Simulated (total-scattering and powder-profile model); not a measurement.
# How small crystallites broaden the lines of PbF₄

PbF₄ in the tetragonal space group I4/mmm, a = 4.247 Å and c = 8.030 Å. The lines were simulated for Cu Kα₁ and Kα₂ radiation with everything equal but the crystallites: large ones, ones of 30 nm and 12 nm, and ones with a microstrain of 0.4 %. The left panel shows the shape that the simulation gives one line, without its neighbours; the right one shows the widths of all lines. All widths are those of the Kα₁ line alone; the Kα₂ line beside it widens the peak that is measured.

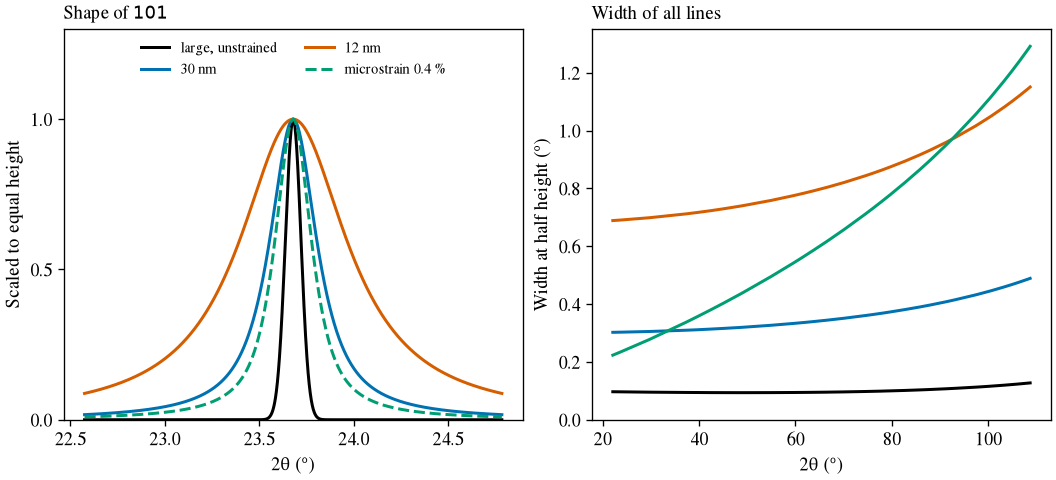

(101) at 23.7° is 0.097° wide for large, unstrained crystallites, which is the instrument's share, and 0.691° for crystallites of 12 nm. Scherrer's formula D = 0.9λ/(β cos θ), with the difference of 0.594° as β, gives 13.7 nm against the 12 nm put in; the two widths don't simply add, since the instrument's part is Gaussian and that of the size Lorentzian. Microstrain, a spread of the lattice constants, broadens lines by 4ε tan θ and so acts most at high angles (0.223° to 1.292° wide over this range at 0.4 %), while the size broadens them by 1/cos θ, nearly evenly at low angles. That difference tells the two apart.
